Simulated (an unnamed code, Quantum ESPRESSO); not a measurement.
# KBr (Pm-3m): phonons by linear response, part 3 of 4

Aim: the phonon dispersion of KBr (Pm-3m), checked by a second program.

Quantum ESPRESSO 7.5; DFT LDA, scalar-relativistic, plane waves, JTH PAW pseudopotentials.

So far, highest frequency (cm⁻¹): step 7 (interpolated phonon bands) 163. The relaxed cell has a = 3.833 Å (conventional setting).

### 8. Sums over the zone

Sums over the zone need many more wavevectors than were solved, so the interpolation is sampled on a dense mesh.

Contents of matdyn.in:

```
&INPUT
  asr    = 'crystal'
  flfrc  = 'x.fc'
  dos    = .true.
  fldos  = 'x.dos'
  nk1    = 12
  nk2    = 12
  nk3    = 12
  deltaE = 1.0
/
```

On the command line:

```bash
> matdyn.x -in matdyn.in > matdyn.out
```

Numbers of over 12 decimals in the logs are rounded to 6 here.

Log:

```text
[banner, memory and clock lines left out]
Program MATDYN v.7.5

 mass for atomic type   1 not given; uses mass from file x.fc
 mass for atomic type   2 not given; uses mass from file x.fc
 Norm of the difference between old and new effective charges:    1.958e-17

 Norm of the difference between old and new force-constants:   1.15158e-05
```

Numbers from this step:

- share of modes beyond 3i cm⁻¹ on the dense interpolated mesh: 0
- zero-point energy per atom: 17.35 meV
- heat capacity at 300 K: 24.49 J/(mol atoms K)
- vibrational entropy at 300 K: 46.67 J/(mol atoms K)

The phonon density of states has structure finer than the step of the table below, so its rows give means over 10 cm⁻¹, whole bins alone (the curve runs from 0 to 163 cm⁻¹). Peaks (cm⁻¹: height): total 54.0: 0.0616, 90.0: 0.168, 95.0: 0.104, 119.0: 0.0759; Br 54.0: 0.0546, 90.0: 0.105, 95.0: 0.0635, 110.0: 0.0260; K 89.0: 0.0641, 108.0: 0.0370, 119.0: 0.0582, 123.0: 0.0506.

Tetrahedra. Table of phonon density of states by wavenumber; means over each step; values in 1/cm⁻¹/cell:

```csv
wavenumber (cm⁻¹),total,Br,K
10,5.8e-4,3.9e-4,1.9e-4
20,0.00275,0.00188,8.7e-4
30,0.00758,0.00532,0.00226
40,0.0156,0.0114,0.00417
50,0.0408,0.0343,0.00650
60,0.0470,0.0411,0.00589
70,0.0396,0.0337,0.00586
80,0.0689,0.0390,0.0299
90,0.118,0.0667,0.0514
100,0.0535,0.0208,0.0327
110,0.0511,0.0190,0.0321
120,0.0573,0.0128,0.0444
130,0.0464,0.00632,0.0401
140,0.0234,0.00217,0.0212
150,0.0191,0.00251,0.0166
```

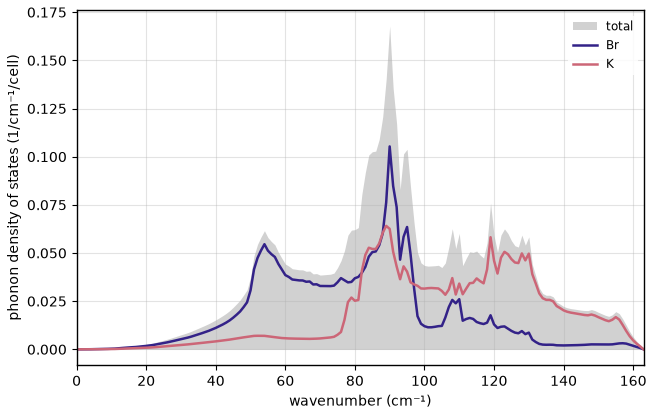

Phonon density of states, plotted against wavenumber.

Harmonic thermodynamic functions per atom, summed over the density of states scaled to three modes an atom; melting is ignored. Thermodynamic functions:

```csv
T (K),F_vib (meV/atom),S (J/mol-atom/K),C_V (J/mol-atom/K)
0,17.35,0,0
50,15.97,8.335,14.28
100,8.22,20.97,21.31
200,-22.53,36.84,23.95
300,-66.14,46.67,24.49
400,-118.3,53.75,24.69
500,-177,59.27,24.78
600,-240.8,63.79,24.83
700,-309,67.62,24.86
800,-380.8,70.94,24.88
900,-455.9,73.87,24.89
1000,-533.9,76.5,24.9
```

At 300 K the heat capacity has reached 98 % of the Dulong-Petit value.

### 9. Zone-centre analysis

A rigid shift of the crystal must cost nothing, but grids and finite bases break this; the acoustic sum rule is imposed before the matrix is diagonalised again. With Born charges the intensities follow, and the static dielectric tensor.

Contents of dynmat.in:

```
&INPUT
  fildyn = 'x.dyn1'
  asr    = 'simple'
  lperm  = .true.
/
```

On the command line:

```bash
> dynmat.x -in dynmat.in > dynmat.out
```

Log:

```text
[banner, memory and clock lines left out]
Program DYNMAT v.7.5

     Reading Dynamical Matrix from file x.dyn1
     ...Force constants read
     ...epsilon and Z* read
     A direction for q was not specified:TO-LO splitting will be absent

     Polarizability (A^3 units)
     multiply by 0.582855 for Clausius-Mossotti correction
         9.619476    0.000000    0.000000
         0.000000    9.619476    0.000000
         0.000000    0.000000    9.619476

     IR activities are in (D/A)^2/amu units

# mode   [cm-1]    [THz]      IR
    1     -0.00   -0.0000    0.0000
    2     -0.00   -0.0000    0.0000
    3      0.00    0.0000    0.0000
    4    106.26    3.1856    1.2647
    5    106.26    3.1856    1.2647
    6    106.26    3.1856    1.2647

Electronic dielectric permittivity tensor (relative, adimensional)
         3.147080    0.000000    0.000000
         0.000000    3.147080    0.000000
         0.000000    0.000000    3.147080

 ... with zone-center polar mode contributions
         7.390214    0.000000    0.000000
         0.000000    7.390214    0.000000
         0.000000    0.000000    7.390214
```

Read from the output:

```
mean static dielectric constant : 7.390
```

Zone-centre frequencies as printed; negative means imaginary. Modes:

```csv
mode,frequency (cm⁻¹)
1,0
2,0
3,0
4,106.3
5,106.3
6,106.3
```

Degenerate modes summed, no LO-TO term. Lines of the infrared spectrum (strongest = 100):

```csv
position (cm⁻¹),lines merged,label,"IR intensity, relative"
106,3,T1u,100
```

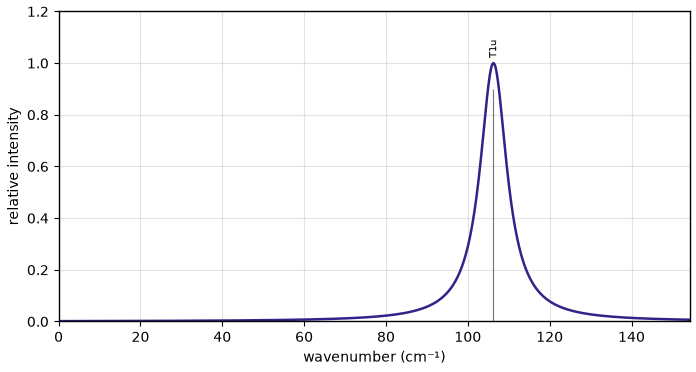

The infrared spectrum, broadened with Lorentzians of width 8 cm⁻¹; bars mark the lines.

Static dielectric tensor (ions relaxed, fixed cell):

```
7.39 0.00 0.00
0.00 7.39 0.00
0.00 0.00 7.39
```

The rule moves no optical mode by more than 0.1 cm⁻¹.

### 10. Sum rules set otherwise: a sum rule for molecules or wires on a crystal

This rule also removes rotations, which suits molecules and not a crystal; it is tried to see the harm.

Contents of dynmat.in:

```
&INPUT
  fildyn = 'x.dyn1'
  asr    = 'zero-dim'
  lperm  = .true.
/
```

On the command line:

```bash
> dynmat.x -in dynmat.in > dynmat.out
```

Log:

```text
[banner, memory and clock lines left out]
Program DYNMAT v.7.5

     Reading Dynamical Matrix from file x.dyn1
     ...Force constants read
     ...epsilon and Z* read
     Acoustic Sum Rule: || Z*(ASR) - Z*(orig)|| =    2.399243E+00
     Acoustic Sum Rule: ||dyn(ASR) - dyn(orig)||=    6.347633E-02
     A direction for q was not specified:TO-LO splitting will be absent

     Polarizability (A^3 units)
     multiply by 0.582855 for Clausius-Mossotti correction
         9.619476    0.000000    0.000000
         0.000000    9.619476    0.000000
         0.000000    0.000000    9.619476

     IR activities are in (D/A)^2/amu units

# mode   [cm-1]    [THz]      IR
    1     -0.00   -0.0000    0.0000
    2     -0.00   -0.0000    0.0000
    3     -0.00   -0.0000    0.0000
    4      0.00    0.0000    0.0000
    5      0.00    0.0000    0.0000
    6    106.28    3.1861    1.2647

Electronic dielectric permittivity tensor (relative, adimensional)
         3.147080    0.000000    0.000000
         0.000000    3.147080    0.000000
         0.000000    0.000000    3.147080

 ... with zone-center polar mode contributions
         4.561001    1.413920    1.413920
         1.413920    4.561001    1.413920
         1.413920    1.413920    4.561001
```

The program raised no error, yet the settings are not those of a careful run.

The fault: a sum rule for molecules or wires on a crystal; 2 optical modes are projected out to zero frequency, as if they were rotations, and the static dielectric tensor is spoilt.

For a crystal the rule has to be 'simple' or 'crystal'.

Zone-centre frequencies as printed; negative means imaginary. Modes:

```csv
mode,frequency (cm⁻¹)
1,0
2,0
3,0
4,0
5,0
6,106.3
```

### 11. The LO-TO splitting (1 0 0)

A longitudinal polar mode sets up a macroscopic field that stiffens it; the term hangs on the direction from which q goes to zero.

Contents of dynmat.in:

```
&INPUT
  fildyn = 'x.dyn1'
  asr    = 'simple'
  q(1)   = 1.0
  q(2)   = 0.0
  q(3)   = 0.0
/
```

On the command line:

```bash
> dynmat.x -in dynmat.in > dynmat.out
```

Log:

```text
[banner, memory and clock lines left out]
Program DYNMAT v.7.5

     Reading Dynamical Matrix from file x.dyn1
     ...Force constants read
     ...epsilon and Z* read

     Polarizability (A^3 units)
     multiply by 0.582855 for Clausius-Mossotti correction
         9.619476    0.000000    0.000000
         0.000000    9.619476    0.000000
         0.000000    0.000000    9.619476

     IR activities are in (D/A)^2/amu units

# mode   [cm-1]    [THz]      IR
    1     -0.00   -0.0000    0.0000
    2     -0.00   -0.0000    0.0000
    3      0.00    0.0000    0.0000
    4    106.26    3.1856    1.2647
    5    106.26    3.1856    1.2647
    6    162.83    4.8816    1.2647
```

Numbers from this step:

- highest mode moved by the LO-TO term: 162.8 cm⁻¹

Zone-centre frequencies as printed; negative means imaginary. Modes:

```csv
mode,frequency (cm⁻¹)
1,0
2,0
3,0
4,106.3
5,106.3
6,162.8
```

The field moves one mode, from 106 to 163 cm⁻¹; the others stay.

### 12. The dispersion under another sum rule (asr no)

The sum rule corrects the force constants themselves, so it can shift branches at any wavevector, low ones most.

Contents of matdyn.in:

```
&INPUT
  asr              = 'no'
  flfrc            = 'x.fc'
  flfrq            = 'x.freq'
  flvec            = 'x.modes'
  q_in_band_form   = .true.
  q_in_cryst_coord = .true.
/
8
  0.0000000   0.0000000   0.0000000   8  ! GAMMA
  0.0000000   0.5000000   0.0000000   8  ! X
  0.5000000   0.5000000   0.0000000   8  ! M
  0.0000000   0.0000000   0.0000000   8  ! GAMMA
  0.5000000   0.5000000   0.5000000   8  ! R
  0.0000000   0.5000000   0.0000000   1  ! X
  0.5000000   0.5000000   0.5000000   8  ! R
  0.5000000   0.5000000   0.0000000   1  ! M
```

On the command line:

```bash
> matdyn.x -in matdyn.in > matdyn.out
```

Log:

```text
[banner, memory and clock lines left out]
Program MATDYN v.7.5

 mass for atomic type   1 not given; uses mass from file x.fc
 mass for atomic type   2 not given; uses mass from file x.fc
```

Read from the output:

- lowest frequency on the path: 1.796 cm⁻¹

At the labelled points the branches move by no more than 1.9 cm⁻¹.

(Continued in part 4 of 4.)

[Host names and launcher messages were left out of these logs when they were recorded.]

[Logs are printed without paths, hosts, clocks, repeated set-up lines and the standing remarks that a program may print on its own settings, such as how far it seeks lower states.]

[Hosts, paths, dates, database ids (printed as entryN), source tags and the programs' standing remarks are cut or masked in the printed files.]
